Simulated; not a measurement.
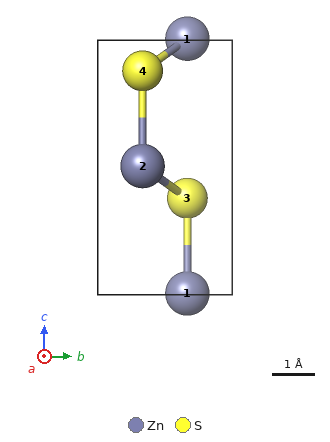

*The input geometry (ball-and-stick view of the cell of the calculation, along the a axis; atoms are numbered from 1 in the order of the input).*

Near neighbours in the crystal (not all of them lie inside the picture): Zn has 4 S at 2.30 Å; S has 4 Zn at 2.30 Å.

# Phonon calculation, with input and output: ZnS

- system: ZnS (P6₃mc, 4 atoms in the cell)
- method: DFT, PBEsol, PAW with the program's default frozen-core files, scalar-relativistic; harmonic phonons by finite displacements, no spin polarisation

The structure derives from an entry of the Crystallography Open Database. It belongs to a series of runs on one base structure; here: zone-centre phonons by PAW under 2 GPa. Figures and captions count atoms from 1; the log counts them from 0 in places.

## Input file
```yaml
crystal:
  lattice:
    - [3.7513532428, 0.0, 0.0]
    - [-1.8756766214, 3.24876720683, 0.0]
    - [0.0, 0.0, 6.16044942027]
  atoms:
    - { symbol: Zn, position: [0.333333333333, 0.666666666667, 0.005552977084] }
    - { symbol: Zn, position: [0.666666666667, 0.333333333333, 0.505552977084] }
    - { symbol: S, position: [0.333333333333, 0.666666666667, 0.379447022916] }
    - { symbol: S, position: [0.666666666667, 0.333333333333, 0.879447022916] }
kpoints:
  mp_grid: { grid: [6, 6, 4] }
scf:
  occupations: { method: fixed }
hamiltonian:
  xc: pbesol
  pseudopotentials: { kind: paw }
phonons:
  supercell: [1, 1, 1]
```

Hardware: 1 thread of Intel Xeon (Granite Rapids), 64 GiB of memory available, shared host.

Launched with:
```bash
dft run input.yaml --threads 1 --pin off --max-ram 3072MiB --backend cpu --events-out ev --progress --plain --runs-dir out
```

## The program's output
```
Engine: dft, x86_64-unknown-linux-gnu
Pseudopotentials: kind: paw
Pseudopotential: Zn, paw, valence charge 12, recommended cutoff 420 eV (normal), Zn.paw
Pseudopotential: S, paw, valence charge 6, recommended cutoff 420 eV (normal), S.paw
Functional definition: PBEsol
  exchange = pbesol_x
  correlation = pbesol_c
Crystal: 4 atoms, lattice volume = 75.079 Å³
Basis set: ecut = 420 eV, 1461 PW (Γ), exchange–correlation on 54×54×90 points (8 copies of the dense FFT grid, shifted against one another)
Bands: 22, of which v1, the nominal top of the filled ones, is band 18 counted from 1 (17 counted from 0)
Symmetry: 12 space group operations
k-points: 21 of 144 (time reversal used)
Non-local potential: Zn, projectors of the file, l = 0: 2, l = 1: 2, l = 2: 3, l = 3: 1
Non-local potential: S, projectors of the file, l = 0: 2, l = 1: 2, l = 2: 2
PAW form: soft (Blöchl's): semilocal exchange-correlation on the pseudo side does not see the compensation charge
PAW frozen core: Zn, regenerated for the run's functional, and the local potential with it (the file was generated under x = pbe(κ = 0.804, μ = 0.2195149727645171), c = pbe(β = 0.06672455060314922))
PAW frozen core: S, regenerated for the run's functional, and the local potential with it (the file was generated under x = pbe(κ = 0.804, μ = 0.2195149727645171), c = pbe(β = 0.06672455060314922))
PAW one-centre angular grid: Zn, 590 points (default); XC on 64 Gauss nodes
PAW one-centre angular grid: S, 110 points (default); XC on 64 Gauss nodes
Initial density: superposition of atomic densities (neutral atoms: chi_scale 0, normalization atom), corrected by the library's trained network
Initial wavefunctions: pseudopotential atomic-orbital guess
Functional: x = pbesol(κ = 0.804, μ = 0.12345679012345678), c = pbesol(β = 0.046)
SCF iter   1: F=—  HF=-8334.863457 eV  |F-HF|=—  |Δ(HF+E_count)|=         —  Δρ=5.45e-3  dr2=2.40e-2  ethr=1.77e-3  ⟨swp⟩=4.9  Hψ=1997  notcnv=0  defer=39
preconditioner: auto → Resta (q_TF=auto, 2.414 Å⁻¹)  ε∞=6.7  [insulator: Δε(μ)=2.210 eV  Ē_g=10.755 eV  n_scr=22 (ndim 8)  ℏωp=25.7 eV  f_vac=0.032  ε∞_Penn≈6.7]
SCF iter   2: F=—  HF=-8334.857197 eV  |F-HF|=—  |Δ(HF+E_count)|=   6.26e-3  Δρ=2.02e-3  dr2=5.15e-3  ethr=6.67e-5  ⟨swp⟩=2.7  Hψ=1014  notcnv=0  defer=40
SCF iter   3: F=—  HF=-8334.856216 eV  |F-HF|=—  |Δ(HF+E_count)|=   9.80e-4  Δρ=1.57e-3  dr2=1.22e-3  ethr=1.43e-5  ⟨swp⟩=2.0  Hψ=852  notcnv=0  defer=40
SCF iter   4: F=—  HF=-8334.855738 eV  |F-HF|=—  |Δ(HF+E_count)|=   4.79e-4  Δρ=3.76e-4  dr2=1.02e-4  ethr=3.39e-6  ⟨swp⟩=2.0  Hψ=834  notcnv=0  defer=40
SCF iter   5: F=—  HF=-8334.855778 eV  |F-HF|=—  |Δ(HF+E_count)|=   4.08e-5  Δρ=8.30e-5  dr2=8.35e-6  ethr=2.83e-7  ⟨swp⟩=3.0  Hψ=854  notcnv=0  defer=2
SCF iter   6: F=—  HF=-8334.855755 eV  |F-HF|=—  |Δ(HF+E_count)|=   2.36e-5  Δρ=4.09e-5  dr2=1.02e-6  ethr=2.32e-8  ⟨swp⟩=2.0  Hψ=840  notcnv=0
SCF iter   7: F=—  HF=-8334.855757 eV  |F-HF|=—  |Δ(HF+E_count)|=   1.68e-6  Δρ=6.79e-6  dr2=4.56e-8  ethr=2.82e-9  ⟨swp⟩=2.0  Hψ=794  notcnv=0
SCF iter   8: F=—  HF=-8334.855757 eV  |F-HF|=—  |Δ(HF+E_count)|=   6.61e-8  Δρ=1.37e-6  dr2=1.37e-9  ethr=1.27e-10  ⟨swp⟩=2.0  Hψ=840  notcnv=0
SCF iter   9: F=—  HF=-8334.855757 eV  |F-HF|=—  |Δ(HF+E_count)|=   1.94e-9  Δρ=5.38e-7  dr2=2.30e-10  ethr=3.79e-12  ⟨swp⟩=2.0  Hψ=810  notcnv=0
SCF iter  10: F=-8334.855757 eV  HF=-8334.855757 eV  |F-HF|=3.64e-12  |Δ(HF+E_count)|=  1.15e-10  Δρ=8.94e-8  dr2=4.65e-12  ethr=1.00e-12  ⟨swp⟩=5.4  Hψ=2114  notcnv=0
SCF 1 converged in 10 iterations: F = -8334.855757 eV  dr2 = 4.65e-12
  greatest PAW one-centre occupation: 0.983 electrons in one spin orbital (limit 2), on the Zn atom at site 1 (counted from 0), in its partial waves of l = 2
Symmetry: 2 space group operations
k-points: 47 of 144 (time reversal used)
Initial density: handed on by an earlier stage of this run
Initial wavefunctions: those handed on with the density
iter 1 solved again at ethr=2.27e-8 eV; its pass at ethr=3.10e-3 eV (dr2=8.18e-6 eV) is discarded
SCF iter   1: F=—  HF=-8334.855767 eV  |F-HF|=—  |Δ(HF+E_count)|=         —  Δρ=1.27e-4  dr2=6.76e-6  ethr=2.27e-8  ⟨swp⟩=3.0  Hψ=5294  notcnv=0  defer=64
preconditioner: auto → Resta (q_TF=auto, 2.414 Å⁻¹)  ε∞=6.7  [insulator: Δε(μ)=2.258 eV  Ē_g=10.786 eV  n_scr=22 (ndim 8)  ℏωp=25.7 eV  f_vac=0.028  ε∞_Penn≈6.7]
SCF iter   2: F=—  HF=-8334.855735 eV  |F-HF|=—  |Δ(HF+E_count)|=   3.19e-5  Δρ=6.20e-5  dr2=1.58e-6  ethr=1.88e-8  ⟨swp⟩=2.1  Hψ=1791  notcnv=0  defer=48
SCF iter   3: F=—  HF=-8334.855734 eV  |F-HF|=—  |Δ(HF+E_count)|=   8.70e-7  Δρ=1.15e-5  dr2=1.49e-7  ethr=4.40e-9  ⟨swp⟩=2.0  Hψ=1771  notcnv=0  defer=3
SCF iter   4: F=—  HF=-8334.855734 eV  |F-HF|=—  |Δ(HF+E_count)|=   1.20e-8  Δρ=9.55e-6  dr2=6.97e-8  ethr=4.15e-10  ⟨swp⟩=2.0  Hψ=1786  notcnv=0  defer=3
SCF iter   5: F=—  HF=-8334.855734 eV  |F-HF|=—  |Δ(HF+E_count)|=   2.96e-8  Δρ=1.75e-6  dr2=5.93e-9  ethr=1.94e-10  ⟨swp⟩=2.0  Hψ=1765  notcnv=0  defer=3
SCF iter   6: F=—  HF=-8334.855734 eV  |F-HF|=—  |Δ(HF+E_count)|=  4.49e-10  Δρ=5.20e-7  dr2=2.98e-10  ethr=1.65e-11  ⟨swp⟩=2.5  Hψ=1796  notcnv=0  defer=3
SCF iter   7: F=—  HF=-8334.855734 eV  |F-HF|=—  |Δ(HF+E_count)|=  7.09e-11  Δρ=1.57e-7  dr2=1.99e-11  ethr=1.00e-12  ⟨swp⟩=3.0  Hψ=1924  notcnv=0  defer=3
SCF iter   8: F=—  HF=-8334.855734 eV  |F-HF|=—  |Δ(HF+E_count)|=  2.18e-11  Δρ=1.41e-7  dr2=8.64e-12  ethr=1.00e-12  ⟨swp⟩=5.3  Hψ=4623  notcnv=0
SCF iter   9: F=-8334.855734 eV  HF=-8334.855734 eV  |F-HF|=3.64e-12  |Δ(HF+E_count)|=    0.00e0  Δρ=5.73e-8  dr2=1.63e-12  ethr=1.00e-12  ⟨swp⟩=5.0  Hψ=4516  notcnv=0
SCF 2 converged in 9 iterations: F = -8334.855734 eV  dr2 = 1.63e-12
  greatest PAW one-centre occupation: 0.983 electrons in one spin orbital (limit 2), on the Zn atom at site 0 (counted from 0), in its partial waves of l = 2
iter 1 solved again at ethr=4.17e-12 eV; its pass at ethr=3.10e-3 eV (dr2=1.50e-9 eV) is discarded
SCF iter   1: F=—  HF=-8334.855765 eV  |F-HF|=—  |Δ(HF+E_count)|=         —  Δρ=2.30e-6  dr2=1.34e-9  ethr=4.17e-12  ⟨swp⟩=3.4  Hψ=5391  notcnv=0  defer=60
preconditioner: auto → Resta (q_TF=auto, 2.414 Å⁻¹)  ε∞=6.7  [insulator: Δε(μ)=2.259 eV  Ē_g=10.786 eV  n_scr=22 (ndim 8)  ℏωp=25.7 eV  f_vac=0.028  ε∞_Penn≈6.7]
SCF iter   2: F=—  HF=-8334.855734 eV  |F-HF|=—  |Δ(HF+E_count)|=   3.09e-5  Δρ=8.28e-7  dr2=1.18e-10  ethr=3.73e-12  ⟨swp⟩=2.0  Hψ=1880  notcnv=0  defer=60
SCF iter   3: F=—  HF=-8334.855734 eV  |F-HF|=—  |Δ(HF+E_count)|=  5.64e-11  Δρ=5.78e-7  dr2=7.89e-11  ethr=1.00e-12  ⟨swp⟩=2.0  Hψ=1500  notcnv=0  defer=60
SCF iter   4: F=-8334.855734 eV  HF=-8334.855734 eV  |F-HF|=1.82e-12  |Δ(HF+E_count)|=    0.00e0  Δρ=1.39e-7  dr2=4.89e-12  ethr=1.00e-12  ⟨swp⟩=4.1  Hψ=5466  notcnv=0
SCF 3 converged in 4 iterations: F = -8334.855734 eV  dr2 = 4.89e-12
iter 1 solved again at ethr=1.20e-8 eV; its pass at ethr=3.10e-3 eV (dr2=4.31e-6 eV) is discarded
SCF iter   1: F=—  HF=-8334.855761 eV  |F-HF|=—  |Δ(HF+E_count)|=         —  Δρ=1.05e-4  dr2=4.89e-6  ethr=1.20e-8  ⟨swp⟩=3.0  Hψ=5004  notcnv=0  defer=94
SCF iter   2: F=—  HF=-8334.855730 eV  |F-HF|=—  |Δ(HF+E_count)|=   3.09e-5  Δρ=5.80e-5  dr2=1.58e-6  ethr=1.20e-8  ⟨swp⟩=1.0  Hψ=1034  notcnv=0  defer=40
SCF iter   3: F=—  HF=-8334.855730 eV  |F-HF|=—  |Δ(HF+E_count)|=   1.04e-7  Δρ=2.85e-5  dr2=3.56e-7  ethr=4.40e-9  ⟨swp⟩=2.0  Hψ=1736  notcnv=0  defer=2
SCF iter   4: F=—  HF=-8334.855730 eV  |F-HF|=—  |Δ(HF+E_count)|=   2.21e-7  Δρ=4.65e-6  dr2=1.51e-8  ethr=9.90e-10  ⟨swp⟩=2.0  Hψ=1786  notcnv=0  defer=2
SCF iter   5: F=—  HF=-8334.855730 eV  |F-HF|=—  |Δ(HF+E_count)|=   4.76e-9  Δρ=1.74e-6  dr2=1.81e-9  ethr=4.20e-11  ⟨swp⟩=3.0  Hψ=1976  notcnv=0  defer=2
SCF iter   6: F=—  HF=-8334.855730 eV  |F-HF|=—  |Δ(HF+E_count)|=  1.09e-11  Δρ=3.39e-7  dr2=1.00e-10  ethr=5.02e-12  ⟨swp⟩=2.0  Hψ=1777  notcnv=0  defer=2
SCF iter   7: F=—  HF=-8334.855730 eV  |F-HF|=—  |Δ(HF+E_count)|=  7.46e-11  Δρ=1.75e-7  dr2=1.93e-11  ethr=1.00e-12  ⟨swp⟩=1.7  Hψ=1334  notcnv=0  defer=2
SCF iter   8: F=—  HF=-8334.855730 eV  |F-HF|=—  |Δ(HF+E_count)|=  9.09e-12  Δρ=1.60e-7  dr2=1.08e-11  ethr=1.00e-12  ⟨swp⟩=5.9  Hψ=4816  notcnv=0
SCF iter   9: F=-8334.855730 eV  HF=-8334.855730 eV  |F-HF|=0.00e0  |Δ(HF+E_count)|=  9.09e-12  Δρ=2.51e-8  dr2=4.77e-13  ethr=1.00e-12  ⟨swp⟩=5.0  Hψ=4511  notcnv=0
SCF 4 converged in 9 iterations: F = -8334.855730 eV  dr2 = 4.77e-13
iter 1 solved again at ethr=1.75e-12 eV; its pass at ethr=3.10e-3 eV (dr2=6.31e-10 eV) is discarded
SCF iter   1: F=—  HF=-8334.855761 eV  |F-HF|=—  |Δ(HF+E_count)|=         —  Δρ=1.28e-6  dr2=5.60e-10  ethr=1.75e-12  ⟨swp⟩=3.0  Hψ=5044  notcnv=0  defer=60
SCF iter   2: F=—  HF=-8334.855731 eV  |F-HF|=—  |Δ(HF+E_count)|=   3.01e-5  Δρ=6.33e-7  dr2=1.41e-10  ethr=1.55e-12  ⟨swp⟩=3.4  Hψ=2502  notcnv=0  defer=60
SCF iter   3: F=—  HF=-8334.855731 eV  |F-HF|=—  |Δ(HF+E_count)|=  1.09e-11  Δρ=3.15e-7  dr2=3.45e-11  ethr=1.00e-12  ⟨swp⟩=1.0  Hψ=1034  notcnv=0  defer=60
SCF iter   4: F=—  HF=-8334.855731 eV  |F-HF|=—  |Δ(HF+E_count)|=  1.82e-12  Δρ=1.24e-7  dr2=7.21e-12  ethr=1.00e-12  ⟨swp⟩=1.0  Hψ=1034  notcnv=0  defer=60
SCF iter   5: F=-8334.855731 eV  HF=-8334.855731 eV  |F-HF|=0.00e0  |Δ(HF+E_count)|=    0.00e0  Δρ=3.55e-8  dr2=1.19e-12  ethr=1.00e-12  ⟨swp⟩=5.0  Hψ=4512  notcnv=0
SCF 5 converged in 5 iterations: F = -8334.855731 eV  dr2 = 1.19e-12
SCF converged after 10 iterations
Free energy (F): -8334.855757 eV
Harris-Foulkes:  -8334.855757 eV  (|F-HF|=3.64e-12)
Internal energy: -8334.855757 eV  (E = F + TS)
E sigma→0 (E₀):  -8334.855757 eV
Fermi energy:    6.375641 eV
--- Per-component energies (eV) ---
  E_band       = 22.867520
  E_kinetic    = 478.708416
  E_local      = -4024.084205  (includes V_loc(G=0)·N_el)
  E_nonlocal   = 1287.377936
  E_hartree    = 1681.747574
  E_xc         = -465.050558
  E_vxc        = -281.703230  (∫ρ·V_xc dr)
  E_paw        = -4749.547662  (= ΣΔE_a)
  E_vpaw       = -800.925867  (= ΣTr[D̂ρ^β])
  E_aug_tail   = -0.000729  (compensation charges beyond the density's cutoff)
  E_ewald      = -2545.725138
  E_core_change = 1.718608  (= ΣΔE_core)
  E_smearing   = -0.000000  (= −TS)
  E_closure    = -0.000000  (closes the sum)
  Σ components = -8334.855757   (vs F -8334.855757, Δ=0.00e0)
--- Forces (eV/Å), atoms counted from 1 ---
  atom   1  Zn    -0.00000000    -0.00000000     0.00020968
  atom   2  Zn     0.00000000     0.00000000     0.00020968
  atom   3  S      0.00000000    -0.00000000    -0.00020953
  atom   4  S     -0.00000000     0.00000000    -0.00020953
  max |Σ_I F_I| component: 3.12e-7 eV/Å
--- Band table (eV; the first three rows and the last of 21) ---
  k-point 0: bands = ["-7.1713", "-6.1275", "-0.2249", "-0.2053", "-0.2053", "-0.1152", "-0.1152", "0.2867", "0.2867", "0.3754", "0.3754", "0.4946", "0.6811", "5.4013", "5.4013", "6.2783", "6.3756", "6.3756", "8.6348", "9.4372", "12.5263", "12.5263"]
  k-point 1: bands = ["-7.0411", "-6.3085", "-0.2381", "-0.1965", "-0.1965", "-0.1330", "-0.1330", "-0.0237", "0.3031", "0.3031", "0.3660", "0.3660", "1.7431", "5.1256", "5.5326", "5.5326", "6.2198", "6.2198", "9.5538", "9.5945", "12.4792", "12.6222"]
  k-point 2: bands = ["-6.6995", "-6.6995", "-0.2229", "-0.2229", "-0.1692", "-0.1692", "-0.1692", "-0.1692", "0.3380", "0.3380", "0.3380", "0.3380", "3.3448", "3.3448", "5.8640", "5.8640", "5.8640", "5.8640", "9.9384", "9.9384", "12.9919", "12.9919"]
  k-point 20: bands = ["-5.8478", "-5.8478", "-0.0943", "-0.0943", "-0.0413", "-0.0413", "0.1951", "0.1951", "0.2858", "0.2858", "0.7055", "0.7055", "1.3546", "1.3546", "3.0550", "3.0550", "4.8928", "4.8928", "10.7962", "10.7962", "12.5149", "12.5149"]
--- Phonons: 4 displaced members + reference (amplitude 0.0025 Å, Σ member SCF iterations 27) ---
  symmetry images taken by strict's conditions (phonons.symmetry_images: auto; settled by no image being taken that strict refuses)
  ASR residual: 6.251e-5 → 0.000e0 eV/Å²; symmetrization residual: 1.144e-4 eV/Å²
  largest component of a force at the reference: 2.1e-4 eV/Å
  ASR residual per site (eV/Å²): 6.25e-5 6.25e-5 4.90e-5 4.90e-5
  Γ frequencies (cm⁻¹): 0.00 0.00 0.00 66.52 66.52 198.60 289.49 293.05 293.05 299.65 299.65 348.75
  density of states and harmonic sums: on the 19×19×10 q-mesh, interpolated from the force constants of a 1×1×1 supercell (no non-analytic term)
  largest difference from the sums on the solved wave vectors: F 3.92e-1 eV, S 6.51e-4 and C_V 2.58e-4 eV/K
  zero-point energy: 0.155842 eV/cell   skipped modes (ω ≤ 0): 3   left out of the sums: 6.93e-5 of the cell's modes: C_V's classical limit lies that fraction below 3 k_B per atom; for a crystal, a wire or a layer, F and S can be off by more, and a phonons.interpolated_qmesh denser along its periods is the remedy for the sampling
```

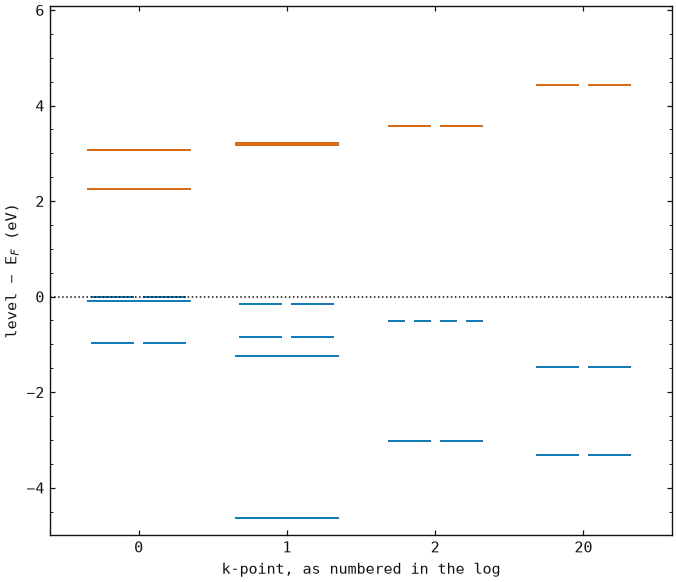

*Kohn–Sham levels near the Fermi level (dotted) at the few k-points that the log prints; levels within 0.02 eV of each other stand side by side.*

Among these points the highest filled and lowest empty levels are 2.26 eV apart, which is the gap on the mesh.

## Results in brief

- outcome: converged
- space group (tolerance 0.01 Å): P6₃mc (186)
- electrons treated: 36
- free energy: −8334.8558 eV
- Fermi energy: 6.376 eV
- gap on the k-point mesh: 2.26 eV
- largest force (length of the vector): under 0.001 eV/Å
- wall time: 14 s
- peak memory: 0.38 GiB
